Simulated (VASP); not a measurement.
# Cu2O (Cuprite) under strain, part 3 of 4

Aim: follow the gap and pressure of Cu2O (Cuprite) through compression, expansion and shear. All runs use PBEsol. Left out of this account: 1 further run (fields: a reference on another mesh). The start is a cell from a database of measured crystal structures.

VASP 6.6.1; PBEsol; plane waves and PAW (Cu, O).

So far, least gap on mesh and path (eV): step 2 (bands, cell as listed) 0.490; step 3 (cell volume +4.0 %) 0.405; step 4 (cell volume +8.0 %) 0.330.

### Step 5. Bands, sheared, principal strains -2.9, +0.8, +2.2 %

The cell is sheared at fixed volume, which lowers its symmetry.

File INCAR:

```
SYSTEM = Cu2O
PREC = Accurate
ENCUT = 520
EDIFF = 1E-06
NELM = 100
ISMEAR = -1
SIGMA = 0.05
LREAL = .FALSE.
ALGO = Normal
GGA = PS
NBANDS = 44
LASPH = .TRUE.
LORBIT = 11
LWAVE = .FALSE.
LCHARG = .FALSE.
KPAR = 4
```

File POSCAR:

```
Cu2O
1.0
    4.2966290000     -0.0085240000     -0.0354830000
   -0.0085240000      4.3186590000     -0.0837390000
   -0.0354830000     -0.0837390000      4.1932390000
Cu O
4 2
Direct
    0.2500000000      0.2500000000      0.2500000000
    0.2500000000      0.7500000000      0.7500000000
    0.7500000000      0.7500000000      0.2500000000
    0.7500000000      0.2500000000      0.7500000000
    0.0000000000      0.0000000000      0.0000000000
    0.5000000000      0.5000000000      0.5000000000
```

File KPOINTS:

```
Automatic mesh
0
Gamma
6 6 6
0 0 0
```

File KPOINTS_OPT:

```
Line mode
16
Line-mode
Reciprocal
  0.00000000  -0.50000000   0.00000000 X
  0.00000000   0.00000000   0.00000000 GAMMA

  0.00000000   0.00000000   0.00000000 GAMMA
  0.50000000   0.00000000   0.00000000 Y

  0.50000000  -0.50000000   0.00000000 L
  0.00000000   0.00000000   0.00000000 GAMMA

  0.00000000   0.00000000   0.00000000 GAMMA
 -0.50000000   0.00000000   0.50000000 Z

 -0.50000000  -0.50000000   0.50000000 N
  0.00000000   0.00000000   0.00000000 GAMMA

  0.00000000   0.00000000   0.00000000 GAMMA
  0.00000000   0.00000000   0.50000000 M

  0.00000000  -0.50000000   0.50000000 R
  0.00000000   0.00000000   0.00000000 GAMMA
```

Potentials, in the order of the species: Cu and O (PBE family, release 64).

The run is started by

```
$ mpirun -np 4 vasp_std
```

Output:

```text
[... set-up lines as in an earlier step ...]
 entering main loop
       N       E                     dE             d eps       ncg     rms          rms(c)
DAV:   1     0.556105524592E+03    0.55611E+03   -0.23646E+04  9952   0.200E+03
DAV:   2     0.643433392822E+02   -0.49176E+03   -0.45240E+03  9856   0.411E+02
DAV:   3    -0.303404730324E+02   -0.94684E+02   -0.87981E+02 10516   0.190E+02
DAV:   4    -0.361091935525E+02   -0.57687E+01   -0.56817E+01 13400   0.564E+01
DAV:   5    -0.361886296078E+02   -0.79436E-01   -0.79379E-01 12792   0.703E+00    0.193E+01
DAV:   6    -0.339270201049E+02    0.22616E+01   -0.43767E+01 12708   0.123E+02    0.136E+01
DAV:   7    -0.299156815041E+02    0.40113E+01   -0.12747E+01 13212   0.817E+01    0.289E+00
DAV:   8    -0.299503400563E+02   -0.34659E-01   -0.11821E+00 14848   0.128E+01    0.164E+00
DAV:   9    -0.299405432817E+02    0.97968E-02   -0.22127E-01 13052   0.161E+01    0.140E+00
DAV:  10    -0.299156909717E+02    0.24852E-01   -0.77776E-02 13768   0.966E+00    0.326E-01
DAV:  11    -0.299149643633E+02    0.72661E-03   -0.14388E-02 15136   0.146E+00    0.146E-01
DAV:  12    -0.299149392417E+02    0.25122E-04   -0.16221E-03 13924   0.785E-01    0.864E-02
DAV:  13    -0.299149115651E+02    0.27677E-04   -0.49182E-04 15588   0.524E-01    0.509E-02
DAV:  14    -0.299148929736E+02    0.18592E-04   -0.49758E-04 13416   0.312E-01    0.339E-02
DAV:  15    -0.299148788464E+02    0.14127E-04   -0.50820E-05 13168   0.117E-01    0.174E-02
DAV:  16    -0.299148751597E+02    0.36867E-05   -0.11834E-05 11632   0.673E-02    0.869E-03
DAV:  17    -0.299148741714E+02    0.98824E-06   -0.38062E-06  8640   0.299E-02
   1 F= -.29914874E+02 E0= -.29914809E+02  d E =-.131282E-03
 Start KPOINTS_OPT (optional k-point list driver)
k-point batch [1-112\112]
       N       E                     dE             ncg
DAV:   1     0.661564868566E+05   -0.26126E+05    10008
DAV:   2     0.131674260455E+05   -0.52989E+05     9880
DAV:   3     0.311153975995E+04   -0.10056E+05    10596
DAV:   4     0.248404642726E+04   -0.62749E+03    13112
DAV:   5     0.247564344880E+04   -0.84030E+01    12112
DAV:   6     0.247545941957E+04   -0.18403E+00    12752
DAV:   7     0.247545333816E+04   -0.60814E-02    12344
DAV:   8     0.247545303162E+04   -0.30654E-03    11304
DAV:   9     0.247545301595E+04   -0.15670E-04     8636
DAV:  10     0.247545301393E+04   -0.20223E-05     6744
DAV:  11     0.247545301321E+04   -0.71923E-06     6304
```

The job ended after 1.9 min (4 MPI ranks of Intel Xeon Platinum 8259CL at 2.50GHz (Skylake/Cascade Lake), shared host; peak memory 2.1 GiB).

Parts of OUTCAR (step 5):

```text
   k-points           NKPTS =    112   k-points in BZ     NKDIM =    112   number of bands    NBANDS=     44

   ENCUT  =  520.0 eV  38.22 Ry    6.18 a.u.   7.99  8.03  7.80*2*pi/ulx,y,z

   NELECT =      56.0000    total number of electrons

 E-fermi :   4.8380

 k-point     1 :       0.0000    0.0000    0.0000
  band No.  band energies     occupation
    ...
     24       2.9765      2.00000
     25       3.0291      2.00000
     26       4.5007      1.99766
     27       4.5206      1.99651
     28       4.5922      1.98545
     29       5.0293      0.04273
     30       5.6245      0.00000
     31       5.8738      0.00000
     32      12.1632      0.00000
     33      12.2959      0.00000
    ...

  Total       -1.5564816     -1.6286941     -1.3558066      0.2380142      1.2948740      0.5691150
  in kB      -32.0648156    -33.5524530    -27.9307438      4.9032899     26.6754812     11.7242416
  external PRESSURE =     -31.1826708 kB  Pullay stress =       0.0000000 kB

 POSITION                                       TOTAL-FORCE (eV/Angst)
 -----------------------------------------------------------------------------------
      1.06316      1.05660      1.01850         0.000000     -0.000000      0.000000
      1.04115      3.17406      3.07325         0.000000     -0.000000      0.000000
      3.20721      3.21167      0.95889         0.000000     -0.000000      0.000000
      3.19373      1.01047      3.09738         0.000000     -0.000000      0.000000
      0.00000      0.00000      0.00000        -0.599126     -0.265174     -0.102632
      2.12631      2.11320      2.03701         0.599126      0.265174      0.102632
 -----------------------------------------------------------------------------------
    total drift:                               -0.000000      0.000000      0.000000

  FREE ENERGIE OF THE ION-ELECTRON SYSTEM (eV)
  ---------------------------------------------------
  free  energy   TOTEN  =       -29.9148741714 eV

  energy  without entropy=      -29.9147428893  energy(sigma->0) =      -29.91480853

[... 1 part as in an earlier step ...]

[... 14 further parts left out ...]
```

The path and its labels are those of the sheared lattice, so a letter need not mean the same point as in the unstrained cell.

This step gave:

| Quantity | Value |
| --- | --- |
| SCF cycles | 17 |
| irreducible k-points | 112 |
| symmetry operations | 2 |
| free energy (TOTEN) | -29.91 eV |
| energy at zero smearing | -29.91 eV |
| Fermi energy | 4.838 eV |
| pressure | -3.118 GPa |
| least gap on mesh and path | 0.4370 eV |
| least direct gap on mesh and path | 0.4371 eV |

The electronic bands at the labelled points (eV, zero at the valence-band top; v1 is the highest filled band, c1 the lowest empty one):

| point | v4 | v3 | v2 | v1 | c1 | c2 | c3 | c4 |
| --- | --- | --- | --- | --- | --- | --- | --- | --- |
| X | -1.25 | -1.22 | -0.44 | -0.44 | 2.10 | 2.21 | 4.09 | 4.20 |
| Γ | -1.56 | -0.09 | -0.07 | 0.00 | 0.44 | 1.03 | 1.28 | 7.57 |
| Y | -1.27 | -1.20 | -0.44 | -0.44 | 2.03 | 2.29 | 4.02 | 4.27 |
| jump to L | -1.25 | -1.24 | -0.73 | -0.73 | 1.81 | 1.82 | 3.72 | 3.75 |
| Γ | -1.56 | -0.09 | -0.07 | 0.00 | 0.44 | 1.03 | 1.28 | 7.57 |
| Z | -1.27 | -1.23 | -0.72 | -0.68 | 1.78 | 1.81 | 3.73 | 3.83 |
| jump to N | -1.06 | -0.66 | -0.61 | -0.57 | 2.25 | 2.31 | 2.53 | 4.53 |
| Γ | -1.56 | -0.09 | -0.07 | 0.00 | 0.44 | 1.03 | 1.28 | 7.57 |
| M | -1.24 | -1.23 | -0.48 | -0.48 | 2.17 | 2.20 | 4.12 | 4.14 |
| jump to R | -1.29 | -1.21 | -0.74 | -0.67 | 1.76 | 1.86 | 3.64 | 3.89 |
| Γ | -1.56 | -0.09 | -0.07 | 0.00 | 0.44 | 1.03 | 1.28 | 7.57 |

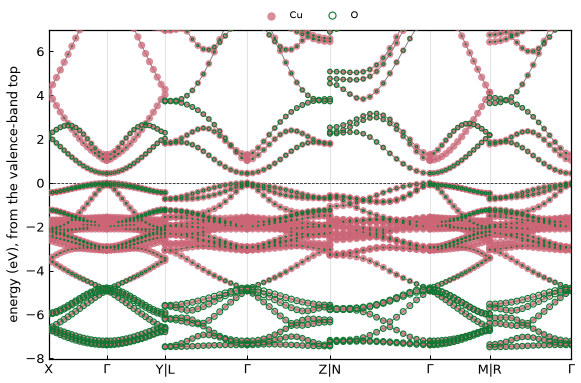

Electronic bands along the path; dots are coloured as in the legend, and their area grows with the weight.

Force by atom:

| atom | x (eV/Å) | y (eV/Å) | z (eV/Å) | size |
| --- | --- | --- | --- | --- |
| Cu1 | 0.000 | 0.000 | 0.000 | 0.000 |
| Cu2 | 0.000 | 0.000 | 0.000 | 0.000 |
| Cu3 | 0.000 | 0.000 | 0.000 | 0.000 |
| Cu4 | 0.000 | 0.000 | 0.000 | 0.000 |
| O5 | -0.599 | -0.265 | -0.103 | 0.663 |
| O6 | 0.599 | 0.265 | 0.103 | 0.663 |

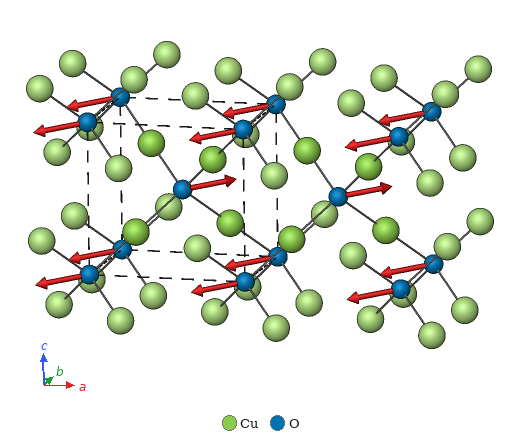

Force as arrows, the longest 0.663 eV/Å. 2×1×1 cells are drawn. Some periodic images of atoms are drawn too.

The gap is 0.44 eV, direct at Γ. That is -0.05 eV from the cell as listed. The pressure is -3.12 GPa, and the symmetry operations fall from 48 to 2.

### Step 6. Bands, volume times 0.96

The cell is compressed evenly, with fractional positions held.

INCAR is that of step 5.

Changes to POSCAR since step 5:

```diff
@@ -2,5 +2,5 @@
 1.0
-    4.2966290000     -0.0085240000     -0.0354830000
-   -0.0085240000      4.3186590000     -0.0837390000
-   -0.0354830000     -0.0837390000      4.1932390000
+    4.2108104957      0.0000000000      0.0000000000
+    0.0000000000      4.2108104957      0.0000000000
+    0.0000000000      0.0000000000      4.2108104957
 Cu O
```

KPOINTS is that of step 5.

File KPOINTS_OPT:

```
Line mode
16
Line-mode
Reciprocal
  0.00000000   0.00000000   0.00000000 GAMMA
  0.00000000   0.50000000   0.00000000 X

  0.00000000   0.50000000   0.00000000 X
  0.50000000   0.50000000   0.00000000 M

  0.50000000   0.50000000   0.00000000 M
  0.00000000   0.00000000   0.00000000 GAMMA

  0.00000000   0.00000000   0.00000000 GAMMA
  0.50000000   0.50000000   0.50000000 R

  0.50000000   0.50000000   0.50000000 R
  0.00000000   0.50000000   0.00000000 X

  0.50000000   0.50000000   0.00000000 M
  0.50000000   0.50000000   0.50000000 R
```

The run is started by

```
$ mpirun -np 4 vasp_std
```

Output:

```text
[... set-up lines as in an earlier step ...]
 entering main loop
       N       E                     dE             d eps       ncg     rms          rms(c)
DAV:   1     0.560660457296E+03    0.56066E+03   -0.23634E+04  1776   0.203E+03
DAV:   2     0.651631548012E+02   -0.49550E+03   -0.45492E+03  1768   0.418E+02
DAV:   3    -0.306561726287E+02   -0.95819E+02   -0.89358E+02  1872   0.192E+02
DAV:   4    -0.362646145573E+02   -0.56084E+01   -0.55263E+01  2484   0.566E+01
DAV:   5    -0.363322285593E+02   -0.67614E-01   -0.67578E-01  2272   0.666E+00    0.195E+01
DAV:   6    -0.338196427809E+02    0.25126E+01   -0.43138E+01  2248   0.123E+02    0.133E+01
DAV:   7    -0.299744969553E+02    0.38451E+01   -0.12701E+01  2368   0.786E+01    0.279E+00
DAV:   8    -0.299898541740E+02   -0.15357E-01   -0.86183E-01  2388   0.565E+00    0.158E+00
DAV:   9    -0.299611379649E+02    0.28716E-01   -0.47120E-02  2160   0.249E+00    0.477E-01
DAV:  10    -0.299576535540E+02    0.34844E-02   -0.15242E-02  2420   0.177E+00    0.151E-01
DAV:  11    -0.299574934271E+02    0.16013E-03   -0.15267E-03  2576   0.480E-01    0.583E-02
DAV:  12    -0.299574383827E+02    0.55044E-04   -0.21574E-04  2456   0.157E-01    0.129E-02
DAV:  13    -0.299574394736E+02   -0.10909E-05   -0.41684E-05  2448   0.773E-02    0.558E-03
DAV:  14    -0.299574392646E+02    0.20898E-06   -0.36221E-06  1536   0.277E-02
   1 F= -.29957439E+02 E0= -.29957413E+02  d E =-.518308E-04
 Start KPOINTS_OPT (optional k-point list driver)
k-point batch [1-20\96]
       N       E                     dE             ncg
DAV:   1     0.121235373334E+05   -0.28217E+04     1828
DAV:   2     0.267481053479E+04   -0.94487E+04     1760
DAV:   3     0.874078926122E+03   -0.18007E+04     1864
DAV:   4     0.764002989483E+03   -0.11008E+03     2296
DAV:   5     0.762479816249E+03   -0.15232E+01     2200
DAV:   6     0.762445785186E+03   -0.34031E-01     2232
DAV:   7     0.762444573719E+03   -0.12115E-02     2232
DAV:   8     0.762444512539E+03   -0.61180E-04     2012
DAV:   9     0.762444509309E+03   -0.32302E-05     1608
DAV:  10     0.762444508949E+03   -0.35942E-06     1244
[...]
k-point batch [81-96\96]
       N       E                     dE             ncg
DAV:   1     0.153480644692E+05   -0.21311E+05     1440
DAV:   2     0.776191658892E+04   -0.75861E+04     1408
DAV:   3     0.630811182802E+04   -0.14538E+04     1488
DAV:   4     0.622727632593E+04   -0.80836E+02     1796
DAV:   5     0.622603721732E+04   -0.12391E+01     1716
DAV:   6     0.622600937696E+04   -0.27840E-01     1748
DAV:   7     0.622600832602E+04   -0.10509E-02     1704
DAV:   8     0.622600827196E+04   -0.54058E-04     1552
DAV:   9     0.622600826899E+04   -0.29697E-05     1312
DAV:  10     0.622600826869E+04   -0.29733E-06      936
```

It took 38 s on 4 MPI ranks; peak memory 0.93 GiB; 2.4 min of CPU time.

OUTCAR, selected parts (step 6):

```text
   ENCUT  =  520.0 eV  38.22 Ry    6.18 a.u.   7.83  7.83  7.83*2*pi/ulx,y,z

   NELECT =      56.0000    total number of electrons

 E-fermi :   5.3460

 k-point     1 :       0.0000    0.0000    0.0000
  band No.  band energies     occupation
    ...
     24       3.3558      2.00000
     25       3.3558      2.00000
     26       5.0059      1.99778
     27       5.0059      1.99778
     28       5.0059      1.99778
     29       5.5929      0.01423
     30       6.0656      0.00000
     31       6.0656      0.00000
     32      13.1204      0.00000
     33      13.1204      0.00000
    ...

  Total        0.9822708      0.9822708      0.9822708      0.0000000      0.0000000      0.0000000
  in kB       21.0787440     21.0787440     21.0787440      0.0000000      0.0000000      0.0000000
  external PRESSURE =      21.0787440 kB  Pullay stress =       0.0000000 kB

 POSITION                                       TOTAL-FORCE (eV/Angst)
 -----------------------------------------------------------------------------------
      1.05270      1.05270      1.05270        -0.000000     -0.000000      0.000000
      1.05270      3.15811      3.15811         0.000000     -0.000000      0.000000
      3.15811      3.15811      1.05270        -0.000000      0.000000     -0.000000
      3.15811      1.05270      3.15811         0.000000     -0.000000     -0.000000
      0.00000      0.00000      0.00000        -0.000000      0.000000     -0.000000
      2.10541      2.10541      2.10541        -0.000000      0.000000     -0.000000
 -----------------------------------------------------------------------------------
    total drift:                               -0.000000      0.000000      0.000000

  FREE ENERGIE OF THE ION-ELECTRON SYSTEM (eV)
  ---------------------------------------------------
  free  energy   TOTEN  =       -29.9574392646 eV

  energy  without entropy=      -29.9573874338  energy(sigma->0) =      -29.95741335

[... 5 parts as in an earlier step ...]

[... 11 further parts left out ...]
```

This step gave:

```
SCF cycles                        : 14
irreducible k-points              : 20
symmetry operations               : 48
free energy (TOTEN)               : -29.96 eV
Fermi energy                      : 5.346 eV
pressure                          : 2.108 GPa
least gap on mesh and path        : 0.5866 eV
least direct gap on mesh and path : 0.5869 eV
```

Electronic bands along the path, in eV, zero at the valence-band top; v1 is the highest filled band, c1 the lowest empty one:

| point | v4 | v3 | v2 | v1 | c1 | c2 | c3 | c4 |
| --- | --- | --- | --- | --- | --- | --- | --- | --- |
| Γ | -1.65 | 0.00 | 0.00 | 0.00 | 0.59 | 1.06 | 1.06 | 8.11 |
| X | -1.26 | -1.26 | -0.42 | -0.42 | 2.32 | 2.32 | 4.17 | 4.17 |
| M | -1.27 | -1.27 | -0.70 | -0.70 | 1.88 | 1.88 | 3.90 | 3.90 |
| Γ | -1.65 | 0.00 | 0.00 | 0.00 | 0.59 | 1.06 | 1.06 | 8.11 |
| R | -1.04 | -0.60 | -0.60 | -0.60 | 2.35 | 2.35 | 2.35 | 4.98 |
| X | -1.26 | -1.26 | -0.42 | -0.42 | 2.32 | 2.32 | 4.17 | 4.17 |
| jump to M | -1.27 | -1.27 | -0.70 | -0.70 | 1.88 | 1.88 | 3.90 | 3.90 |
| R | -1.04 | -0.60 | -0.60 | -0.60 | 2.35 | 2.35 | 2.35 | 4.98 |

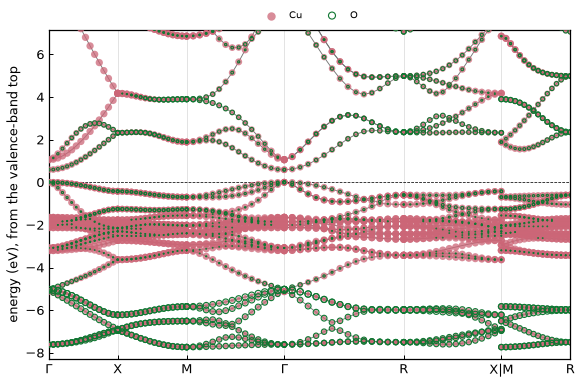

Electronic bands along the path; dots are coloured as in the legend, and their area grows with the weight.

The gap is 0.59 eV, direct at Γ. That is +0.10 eV from the cell as listed. The pressure is 2.11 GPa.

[end of part 3 of 4]

[Lines on the potential files, build, host, timing and source positions are cut from VASP's logs without a mark.]

[Logs are printed without paths, hosts, clocks, repeated set-up lines and the standing remarks that a program may print on its own settings, such as how far it seeks lower states.]

[Hosts, paths, dates, database ids (printed as entryN), source tags and the programs' standing remarks are cut or masked in the printed files.]

[A measured line is paired with the nearest computed mode of its activity, which favours agreement.]

[In band tables of VASP the shares of atoms and orbitals are scaled to a sum of 1 inside the atoms' spheres.]
